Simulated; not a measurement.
**Rh: single-point calculation**

Rh (4 atoms in the cell), computed with DFT, PBE, plane waves, PAW, no spin polarisation.

The structure derives from a Materials Project entry.

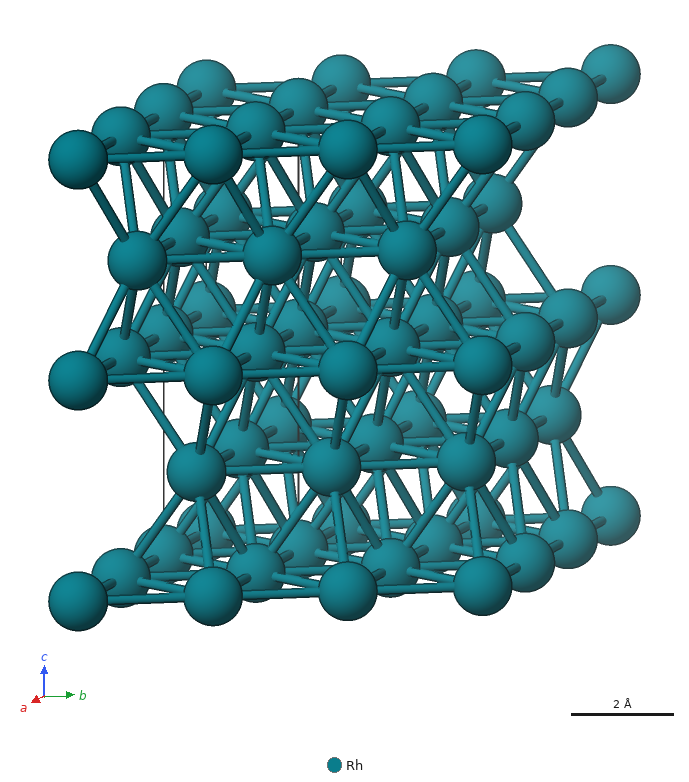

The structure (ball-and-stick view of the cell of the calculation, repeated 3 × 3 × 1, seen slightly off an axis).

### Input
```yaml
crystal:
  lattice:
    - [2.7049852244, 0.0, 0.0]
    - [-1.3524926122, 2.3425859212, 0.0]
    - [0.0, 0.0, 8.8151346798]
  atoms:
    - { symbol: Rh, position: [0.0, 0.0, 0.0] }
    - { symbol: Rh, position: [0.3333333333, 0.6666666667, 0.25] }
    - { symbol: Rh, position: [0.0, 0.0, 0.5] }
    - { symbol: Rh, position: [0.6666666667, 0.3333333333, 0.75] }
basis:
  ecutwfc: 420
kpoints:
  mp_grid: { grid: [18, 18, 6] }
hamiltonian:
  xc: pbe
scf:
  occupations: { method: fermi_dirac, width: 0.15 }
  algorithm: density_mixing
output:
  forces: true
  eigenvalues: true
  stress: true
```

Launched with:
```bash
dft run input.yaml --threads 1 --pin off --max-ram 3072MiB --backend cpu --events-out ev --progress --plain --runs-dir out
```

### Log
```
band count auto-derived: 42 (N_el = 68.0; filled up to band 34; 41 by the electrons, moments and atoms)
Engine: dft, x86_64-unknown-linux-gnu
Pseudopotentials: kind: paw
Pseudopotential: Rh, paw, valence charge 17, recommended cutoff 420 eV (normal), Rh.paw
Functional definition: PBE
  parameter kappa = 0.804
  parameter beta = 0.06672455060314922
  exchange = pbe_x(kappa = kappa, mu = beta*pi^2/3)
  correlation = pbe_c(beta = beta)
Crystal: 4 atoms, lattice volume = 55.859 Å³
Basis set: ecut = 420 eV, 1091 PW (Γ), exchange–correlation on 40×40×120 points (8 copies of the dense FFT grid, shifted against one another)
Bands: 42, of which v1, the nominal top of the filled ones, is band 34 counted from 1 (33 counted from 0)
Symmetry: 24 space group operations
Space group: P63/mmc (ITA 194), of the structure as read, at distance tolerance 3.8e-5 Å
k-points: 148 of 1944
Non-local potential: Rh, projectors of the file, l = 0: 3, l = 1: 2, l = 2: 2, l = 3: 1
PAW form: soft (Blöchl's): semilocal exchange-correlation on the pseudo side does not see the compensation charge
PAW one-centre angular grid: Rh, 590 points (default); XC on 64 Gauss nodes
Initial density: superposition of atomic densities (neutral atoms: chi_scale 0, normalization atom), corrected by the library's trained network
Initial wavefunctions: pseudopotential atomic-orbital guess
Functional: x = pbe(κ = 0.804, μ = 0.2195149727645171), c = pbe(β = 0.06672455060314922)
SCF iter   1: F=—  HF=-25611.695668 eV  |F-HF|=—  |Δ(HF+E_count)|=         —  Δρ=5.62e-3  dr2=4.93e-3  ethr=1.77e-3  ⟨swp⟩=5.8  Hψ=20974  notcnv=0  defer=18
preconditioner: auto → Kerker (q_TF=auto, 2.819 Å⁻¹)  [metal: Δε(μ)=0.003 eV  Ē_g=7.365 eV  σ=0.150 eV  W_gap=0.00  n_scr=24 (ndim 8)  ℏωp=29.8 eV  f_vac=0.000  D(μ)=6.03/eV (n_scr^D=66)]
SCF iter   2: F=—  HF=-25611.698585 eV  |F-HF|=—  |Δ(HF+E_count)|=   2.92e-3  Δρ=3.04e-3  dr2=1.32e-3  ethr=7.25e-6  ⟨swp⟩=1.9  Hψ=9099  notcnv=0  defer=18
SCF iter   3: F=—  HF=-25611.699271 eV  |F-HF|=—  |Δ(HF+E_count)|=   6.86e-4  Δρ=3.49e-4  dr2=2.99e-5  ethr=1.95e-6  ⟨swp⟩=2.5  Hψ=8631  notcnv=0  defer=18
SCF iter   4: F=—  HF=-25611.699237 eV  |F-HF|=—  |Δ(HF+E_count)|=   3.40e-5  Δρ=9.26e-5  dr2=2.12e-6  ethr=4.40e-8  ⟨swp⟩=2.3  Hψ=9031  notcnv=0  defer=18
iter 5 did not close the SCF: its close was put off for the readings that it lacked (scf_convergence_deferred on its scf_iter line)
SCF iter   5: F=-25611.699237 eV  HF=-25611.699237 eV  |F-HF|=2.44e-8  |Δ(HF+E_count)|=   2.04e-7  Δρ=1.54e-5  dr2=9.50e-8  ethr=3.12e-9  ⟨swp⟩=2.1  Hψ=8268  notcnv=0  defer=18
SCF iter   6: F=-25611.699237 eV  HF=-25611.699237 eV  |F-HF|=3.06e-10  |Δ(HF+E_count)|=   2.04e-9  Δρ=4.30e-6  dr2=5.53e-9  ethr=1.40e-10  ⟨swp⟩=2.8  Hψ=20430  notcnv=0
SCF 1 converged in 6 iterations: F = -25611.699237 eV  dr2 = 5.53e-9
  greatest PAW one-centre occupation: 1.000 electrons in one spin orbital (limit 2), on the Rh atom at site 2 (counted from 0), in its partial waves of l = 0
```

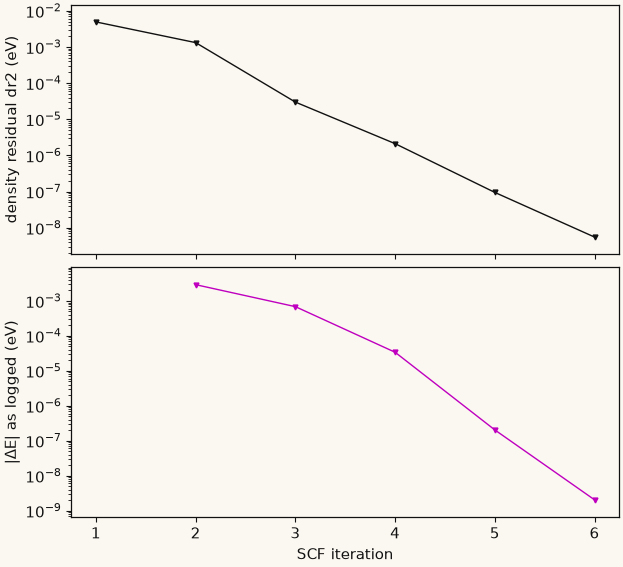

Convergence of the self-consistent field: density residual dr2 and size of the energy change against the SCF iteration. The residual falls at every step.

```
SCF converged after 6 iterations
Free energy (F): -25611.699237 eV
Harris-Foulkes:  -25611.699237 eV  (|F-HF|=3.06e-10)
Internal energy: -25611.252728 eV  (E = F + TS)
E sigma→0 (E₀):  -25611.475983 eV
Entropy (-TS):   -0.446510 eV (-111.627 meV/atom)
Fermi energy:    21.965578 eV
--- Per-component energies (eV) ---
  E_band       = -365.749339
  E_kinetic    = 2292.530560
  E_local      = -6331.512948  (includes V_loc(G=0)·N_el)
  E_nonlocal   = 1418.683121
  E_hartree    = 2226.431064
  E_xc         = -887.358212
  E_vxc        = -1113.958501  (∫ρ·V_xc dr)
  E_paw        = -14347.658840  (= ΣΔE_a)
  E_vpaw       = -1084.357557  (= ΣTr[D̂ρ^β])
  E_aug_tail   = 0.003447  (compensation charges beyond the density's cutoff)
  E_ewald      = -9982.370919
  E_smearing   = -0.446510  (= −TS)
  E_closure    = 0.000000  (closes the sum)
  Σ components = -25611.699237   (vs F -25611.699237, Δ=0.00e0)
--- Forces (eV/Å), atoms counted from 1 ---
  atom   1  Rh     0.00000000    -0.00000000     0.00000000
  atom   2  Rh     0.00000000    -0.00000000     0.00000000
  atom   3  Rh     0.00000000     0.00000000     0.00000000
  atom   4  Rh     0.00000000     0.00000000     0.00000000
  max |Σ_I F_I| component: 6.57e-32 eV/Å
--- Stress (GPa, compression-positive) ---
        3.005076      -0.000000       0.000000
       -0.000000       3.005076       0.000000
        0.000000       0.000000       3.006363
  P = ⅓ Tr σ = 3.0055 GPa (30.055 kbar)
--- Band table (eV; the first three rows and the last of 148) ---
  k-point 0: bands = ["-56.8635", "-56.8122", "-56.8084", "-56.7567", "-25.0525", "-24.7126", "-24.7042", "-24.4509", "-24.4509", "-24.4073", "-24.4073", "-24.3966", "-24.3966", "-24.3529", "-24.3526", "-24.3526", "14.0989", "15.8816", "15.8933", "15.9598", "18.8335", "18.8616", "18.8811", "18.8811", "18.9211", "18.9211", "18.9607", "19.3044", "19.3044", "19.4060", "19.4060", "20.5562", "20.5562", "21.1424", "21.1424", "21.6310", "21.6310", "22.3948", "22.3948", "22.7133", "30.4349", "36.2672"]
  k-point 1: bands = ["-56.8617", "-56.8242", "-56.7964", "-56.7585", "-25.0410", "-24.7986", "-24.6175", "-24.4493", "-24.4493", "-24.4157", "-24.4157", "-24.3882", "-24.3882", "-24.3652", "-24.3543", "-24.3543", "14.1686", "15.5336", "15.9770", "16.0803", "18.6553", "18.9006", "18.9006", "18.9316", "18.9439", "18.9439", "19.2707", "19.2707", "19.3145", "19.3688", "19.3688", "20.6022", "20.6022", "21.1007", "21.1007", "21.6976", "21.6976", "22.3512", "22.3512", "22.4405", "30.7861", "35.6291"]
  k-point 2: bands = ["-56.8564", "-56.8370", "-56.7835", "-56.7639", "-25.0070", "-24.8818", "-24.5321", "-24.4445", "-24.4445", "-24.4270", "-24.4270", "-24.4012", "-24.3769", "-24.3769", "-24.3592", "-24.3592", "14.3728", "15.1036", "16.0237", "16.1220", "18.6561", "18.8521", "18.9546", "18.9546", "19.0015", "19.0015", "19.1968", "19.1968", "19.2766", "19.2766", "20.0311", "20.7183", "20.7183", "20.9979", "20.9979", "21.7543", "21.8584", "21.8584", "22.2289", "22.2289", "31.7065", "34.3362"]
  k-point 147: bands = ["-56.7337", "-56.7337", "-56.7300", "-56.7300", "-24.8866", "-24.8866", "-24.8623", "-24.8623", "-24.7658", "-24.7658", "-24.7453", "-24.7453", "-24.5428", "-24.5428", "-24.5269", "-24.5269", "16.8990", "16.8990", "17.4713", "17.4713", "17.8023", "17.8023", "17.9918", "17.9918", "18.8690", "18.8690", "18.8866", "18.8866", "20.2467", "20.2467", "20.9299", "20.9299", "22.1006", "22.1006", "22.3509", "22.3509", "28.7547", "28.7547", "28.9345", "28.9345", "29.6340", "29.6340"]
```

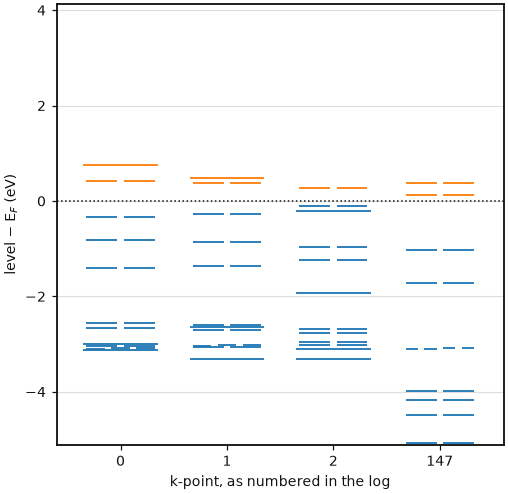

Kohn–Sham levels near the Fermi level (dotted) at the few k-points that the log prints; levels within 0.02 eV of each other stand side by side. The system is metallic on the full mesh.

### Summary

| quantity | value |
| --- | --- |
| outcome | converged |
| space group (tolerance 0.01 Å) | P6₃/mmc (194) |
| electrons treated | 68 |
| free energy | −25611.6992 eV |
| Fermi energy | 21.966 eV |
| gap on the k-point mesh | none (metallic) |
| pressure | 3.01 GPa |
| largest force (length of the vector) | under 0.001 eV/Å |
| hardware | 1 thread of Intel Xeon @ 2.50GHz (Skylake/Cascade Lake), 64 GiB of memory available, shared host |
| wall time | 14 s |
| peak memory | 0.52 GiB |

Settings chosen away from the usual ones: scf.algorithm set to density_mixing. Results for this metal are sensitive to the k-point mesh.
